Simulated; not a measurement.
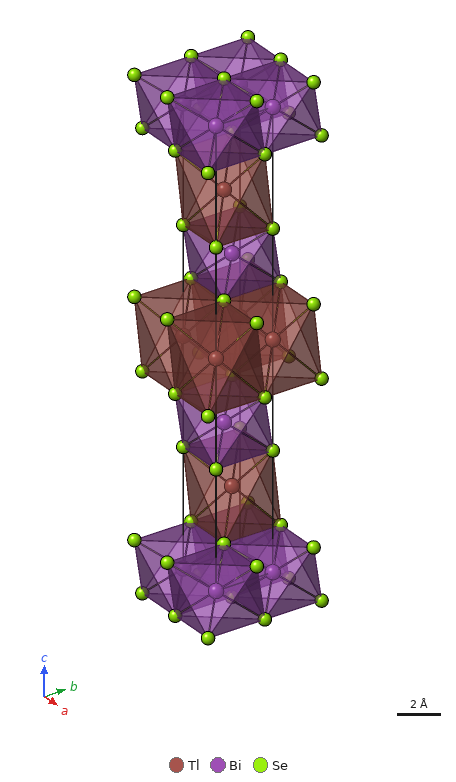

*The structure as given in the input (polyhedral view of the cell 3 times as large as that of the calculation, set on its symmetry axes, seen slightly off an axis; polyhedra are completed across the faces of the cell).*

# Single-point calculation, with input and output: TlBiSe2

TlBiSe2 (R-3m, 4 atoms in the cell), computed with DFT, PBE, plane waves, PAW, no spin polarisation.

The structure derives from a Materials Project entry.

**The input**
```yaml
crystal:
  lattice:
    - [2.155249819, 1.2443340632, 7.6479295239]
    - [-2.155249819, 1.2443340632, 7.6479295239]
    - [0.0, -2.4886681263, 7.6479295239]
  atoms:
    - { symbol: Tl, position: [0.5, 0.5, 0.5] }
    - { symbol: Bi, position: [0.0, 0.0, 0.0] }
    - { symbol: Se, position: [0.7385588706, 0.7385588706, 0.7385588706] }
    - { symbol: Se, position: [0.2614411294, 0.2614411294, 0.2614411294] }
basis:
  ecutwfc: 240.0
kpoints:
  mp_grid: { grid: [12, 12, 12] }
  band_path:
    path:
      - [[0.0, 0.0, 0.0], [0.5, 0.5, 0.5], [0.81568535, 0.18431465, 0.5]]
      - [[0.5, -0.18431465, 0.18431465], [0.5, 0.0, 0.0], [0.0, 0.0, 0.0], [0.34215732, -0.34215732, 0.0]]
      - [[0.65784268, 0.0, 0.34215732], [0.5, 0.0, 0.5], [0.0, 0.0, 0.0]]
    npoints: 14
hamiltonian:
  xc: pbe
scf:
  occupations: { method: fixed }
  n_extra_bands: 10
output:
  forces: true
  stress: true
  eigenvalues: true
  populations: true
  dos: { projected: true, de: 0.02, nscf_kmesh: { grid: [18, 18, 18] } }
  bader: true
  write_density: true
  write_potential: true
  elf: true
  volumetric_format: npy
```

Run on 1 thread of Arm Neoverse V1, 24 GiB of memory available, shared host.

Command:
```bash
dft run input.yaml --threads 1 --pin off --max-ram 2560MiB --backend cpu --events-out ev --progress --plain --runs-dir out
```

**The program's output**
```
Warning: basis.ecutwfc = 240 eV is below the records' recommended 420 eV, and the density's cutoff is lower with it unless basis.ecutrho_ratio is high enough to keep the records' density cutoff: compare with a run at a higher cutoff
basis.fft_grid_basis auto: the FFT boxes are laid along the combinations [[1, -1, 0], [0, 1, 0], [0, -1, 1]] of the cell's own vectors, 4.310, 8.043 and 4.310 Å long. The dense box has 24×45×24 points. Along the cell's own vectors, as sized, it would have 45×45×45, 3.52 times as many. Of the 12 symmetry operations that the crystal satisfies within crystal.symmetry.tolerance (time reversal apart; of a slab, those that keep its plane) the dense box along the cell's own vectors carries 12, and the one as laid loses 8 of those. basis.fft_grid_basis: typed keeps the cell's own vectors: state it where this run's energies or levels are differenced outside the engine with another run's, or held beside a run that keeps those vectors. Those combinations have planes normal to reciprocal vector 3, as the cell's own vectors have. Each planar average written beside output.write_density, output.write_potential has a row for each plane of the box: 24. The volumetric files lie along those combinations, not along the cell's own vectors: a cube or XSF file states them, and fields.json those of NumPy files.
scf.n_extra_bands = 10 over 30 filled bands (N_el = 60.0): the run solves 40 bands
Engine: dft, aarch64-unknown-linux-gnu
Pseudopotentials: kind: paw
Pseudopotential: Tl, paw, valence charge 13, recommended cutoff 420 eV (normal), Tl.paw
Pseudopotential: Bi, paw, valence charge 15, recommended cutoff 420 eV (normal), Bi.paw
Pseudopotential: Se, paw, valence charge 16, recommended cutoff 420 eV (normal), Se.paw
Functional definition: PBE
  parameter kappa = 0.804
  parameter beta = 0.06672455060314922
  exchange = pbe_x(kappa = kappa, mu = beta*pi^2/3)
  correlation = pbe_c(beta = beta)
Crystal: 4 atoms, lattice volume = 123.064 Å³
Basis set: ecut = 240 eV, 1063 PW (Γ), FFT grids on a1−a2, a2, −a2+a3, exchange–correlation on 48×90×48 points (8 copies of the dense FFT grid, shifted against one another)
Bands: 40, of which v1, the nominal top of the filled ones, is band 30 counted from 1 (29 counted from 0)
Symmetry: 12 space group operations
Space group: R-3m (ITA 166), of the structure as read, at distance tolerance 5.0e-5 Å
k-points: 189 of 1728
Non-local potential: Tl, projectors of the file, l = 0: 2, l = 1: 2, l = 2: 2, l = 3: 1
Non-local potential: Bi, projectors of the file, l = 0: 2, l = 1: 2, l = 2: 2, l = 3: 2
Non-local potential: Se, projectors of the file, l = 0: 2, l = 1: 2, l = 2: 3, l = 3: 1
PAW form: soft (Blöchl's): semilocal exchange-correlation on the pseudo side does not see the compensation charge
PAW one-centre angular grid: Tl, 590 points (default); XC on 64 Gauss nodes
PAW one-centre angular grid: Bi, 590 points (default); XC on 64 Gauss nodes
PAW one-centre angular grid: Se, 590 points (default); XC on 64 Gauss nodes
Initial density: superposition of atomic densities (neutral atoms: chi_scale 0, normalization atom), corrected by the library's trained network
Initial wavefunctions: pseudopotential atomic-orbital guess
Functional: x = pbe(κ = 0.804, μ = 0.2195149727645171), c = pbe(β = 0.06672455060314922)
SCF iter   1: F=—  HF=-34777.054337 eV  |F-HF|=—  |Δ(HF+E_count)|=         —  Δρ=1.52e-2  dr2=1.35e-1  ethr=1.77e-3  ⟨swp⟩=4.0  Hψ=23375  notcnv=0  defer=1282
preconditioner: auto → Resta (q_TF=auto, 2.420 Å⁻¹)  ε∞=3.2  [insulator: Δε(μ)=0.331 eV  Ē_g=12.295 eV  n_scr=28 (ndim 8)  ℏωp=18.3 eV  f_vac=0.041  ε∞_Penn≈3.2]
SCF iter   2: F=—  HF=-34776.841366 eV  |F-HF|=—  |Δ(HF+E_count)|=   2.13e-1  Δρ=6.71e-3  dr2=2.82e-2  ethr=2.25e-4  ⟨swp⟩=2.0  Hψ=15142  notcnv=0  defer=1490
SCF iter   3: F=—  HF=-34776.824963 eV  |F-HF|=—  |Δ(HF+E_count)|=   1.64e-2  Δρ=1.79e-3  dr2=2.07e-3  ethr=4.70e-5  ⟨swp⟩=2.0  Hψ=13076  notcnv=0  defer=1505
SCF iter   4: F=—  HF=-34776.824531 eV  |F-HF|=—  |Δ(HF+E_count)|=   4.32e-4  Δρ=5.28e-4  dr2=2.62e-4  ethr=3.45e-6  ⟨swp⟩=2.0  Hψ=8918  notcnv=0  defer=1505
SCF iter   5: F=—  HF=-34776.824451 eV  |F-HF|=—  |Δ(HF+E_count)|=   7.98e-5  Δρ=7.60e-5  dr2=1.18e-5  ethr=4.37e-7  ⟨swp⟩=2.0  Hψ=9855  notcnv=0  defer=892
SCF iter   6: F=—  HF=-34776.824419 eV  |F-HF|=—  |Δ(HF+E_count)|=   3.20e-5  Δρ=2.26e-5  dr2=7.65e-7  ethr=1.97e-8  ⟨swp⟩=2.0  Hψ=8165  notcnv=0  defer=601
SCF iter   7: F=-34776.824420 eV  HF=-34776.824420 eV  |F-HF|=8.69e-8  |Δ(HF+E_count)|=   7.14e-7  Δρ=6.04e-6  dr2=9.06e-8  ethr=1.67e-10  ⟨swp⟩=16.3  Hψ=58819  notcnv=0
SCF 1 converged in 7 iterations: F = -34776.824420 eV  dr2 = 9.06e-8
  greatest PAW one-centre occupation: 1.004 electrons in one spin orbital (limit 2), on the Bi atom at site 1 (counted from 0), in its partial waves of l = 2
```

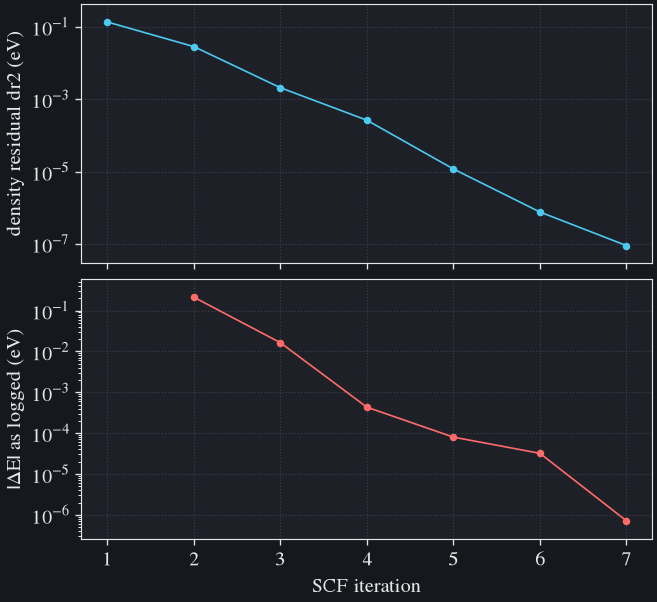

*Convergence of the self-consistent field: density residual dr2 and size of the energy change against the SCF iteration.*

The residual falls at every step.

```
NSCF: frozen V_eff on 101 k-points
NSCF: frozen V_eff on 580 k-points
SCF converged after 7 iterations
Free energy (F): -34776.824420 eV
Harris-Foulkes:  -34776.824420 eV  (|F-HF|=8.69e-8)
Internal energy: -34776.824420 eV  (E = F + TS)
E sigma→0 (E₀):  -34776.824420 eV
Fermi energy:    7.858907 eV
--- Per-component energies (eV) ---
  E_band       = -940.480332
  E_kinetic    = 880.499920
  E_local      = -7757.139614  (includes V_loc(G=0)·N_el)
  E_nonlocal   = -298.786753
  E_hartree    = 3446.497386
  E_xc         = -593.828576
  E_vxc        = -486.444885  (∫ρ·V_xc dr)
  E_paw        = -24668.333399  (= ΣΔE_a)
  E_vpaw       = -171.552203  (= ΣTr[D̂ρ^β])
  E_aug_tail   = -0.049308  (compensation charges beyond the density's cutoff)
  E_ewald      = -5785.684076
  E_smearing   = -0.000000  (= −TS)
  E_closure    = 0.000000  (closes the sum)
  Σ components = -34776.824420   (vs F -34776.824420, Δ=0.00e0)
--- Forces (eV/Å), atoms counted from 1 ---
  atom   1  Tl     0.00000000     0.00000000    -0.00000000
  atom   2  Bi     0.00000000     0.00000000     0.00000000
  atom   3  Se     0.00000000    -0.00000000    -0.00009036
  atom   4  Se     0.00000000     0.00000000     0.00009036
  max |Σ_I F_I| component: 2.63e-31 eV/Å
--- Stress (GPa, compression-positive) ---
       -0.002627       0.000000       0.000000
        0.000000      -0.002627       0.000000
        0.000000       0.000000       0.008955
  P = ⅓ Tr σ = 0.0012 GPa (0.012 kbar)
--- Band table (eV; the first three rows and the last of 189) ---
  k-point 0: bands = ["-40.2941", "-40.2941", "-40.2888", "-40.2888", "-40.2847", "-40.2707", "-40.2707", "-40.2676", "-40.2651", "-40.2651", "-15.4240", "-15.4240", "-15.4024", "-15.3706", "-15.3706", "-5.8680", "-4.4141", "-3.2478", "-3.2478", "-3.1889", "-3.1531", "-3.1531", "-1.4256", "2.3841", "6.0413", "6.0730", "6.0730", "6.6695", "6.6695", "7.8589", "8.1878", "9.6686", "9.6686", "12.9448", "13.4715", "13.4715", "14.4312", "14.8290", "14.8290", "15.9928"]
  k-point 1: bands = ["-40.2851", "-40.2834", "-40.2833", "-40.2821", "-40.2816", "-40.2722", "-40.2718", "-40.2686", "-40.2670", "-40.2666", "-15.4075", "-15.3981", "-15.3977", "-15.3749", "-15.3704", "-5.8134", "-4.4019", "-3.2327", "-3.2290", "-3.1900", "-3.1540", "-3.1498", "-1.4598", "2.3289", "5.8720", "5.9462", "6.0879", "6.4128", "6.6672", "7.5640", "8.6332", "9.8117", "10.0906", "12.5924", "12.9689", "13.3041", "14.3413", "14.6925", "15.1169", "16.1173"]
  k-point 2: bands = ["-40.2830", "-40.2827", "-40.2798", "-40.2767", "-40.2755", "-40.2716", "-40.2712", "-40.2687", "-40.2654", "-40.2646", "-15.3993", "-15.3908", "-15.3858", "-15.3733", "-15.3730", "-5.6549", "-4.3678", "-3.2268", "-3.2059", "-3.1730", "-3.1615", "-3.1365", "-1.5761", "2.2432", "5.0596", "5.6636", "5.9700", "6.6204", "6.7011", "7.1248", "9.3129", "10.1571", "10.3969", "12.0071", "12.5974", "13.0024", "13.8260", "15.0362", "15.7060", "15.9930"]
  k-point 188: bands = ["-40.2914", "-40.2914", "-40.2825", "-40.2737", "-40.2737", "-40.2721", "-40.2721", "-40.2645", "-40.2611", "-40.2611", "-15.3981", "-15.3965", "-15.3965", "-15.3638", "-15.3638", "-5.8140", "-4.5535", "-3.2325", "-3.2325", "-3.1890", "-3.1488", "-3.1488", "-1.1942", "2.0921", "6.1126", "6.1126", "6.3589", "6.5855", "6.5855", "7.2390", "9.1780", "9.9147", "9.9147", "11.4004", "12.7923", "12.7923", "14.8436", "14.9169", "15.3311", "15.3311"]
--- Löwdin populations: 4 sites ---
  site symbol       q [e]
     0     Tl     12.8809
     1     Bi     14.2542
     2     Se     16.3782
     3     Se     16.3782
  spilling = 0.001808 (of n_electrons = 60.000000)
--- Bader charges: 4 sites ---
  site symbol  charge [e]  shift [e]
     0     Tl      0.5240     0.0000
     1     Bi      1.1301     0.0000
     2     Se     -0.8271     0.0000
     3     Se     -0.8271     0.0000
  estimated error of the sums over rays = 3.0e-4 e
```

**File bader_charges.tsv**
```
# site	symbol	x_ang	y_ang	z_ang	partial_charge_e	electrons	volume_ang3	relative_density_drop	shared_charge_e	partial_wave_shift_e
# quadrature_error_electrons = 3.0e-4
0	Tl	0.0000	0.0000	11.4719	0.52398	80.47602	32.12	-	0.52398	0.00000
1	Bi	0.0000	0.0000	0.0000	1.13013	81.86987	25.02	-	1.13013	0.00000
2	Se	0.0000	0.0000	16.9453	-0.82706	34.82706	32.96	-	-0.82706	0.00000
3	Se	0.0000	0.0000	5.9984	-0.82706	34.82706	32.96	-	-0.82706	0.00000
```

**Summary**

| quantity | value |
| --- | --- |
| outcome | converged |
| space group (tolerance 0.01 Å) | R-3m (166) |
| electrons treated | 60 |
| free energy | −34776.8244 eV |
| Fermi energy | 7.859 eV |
| gap on the k-point mesh | 0.33 eV |
| gap on the band path | 0.33 eV |
| pressure | 0.00 GPa |
| largest force (length of the vector) | under 0.001 eV/Å |
| wall time | 92 s |
| peak memory | 0.87 GiB |

These settings are looser than, or depart from, a standard set-up, so the numbers are not reference values for this system. Warnings of the run: the cutoff is below the recommended one. Spin–orbit coupling is left out, which matters for Bi and Tl.
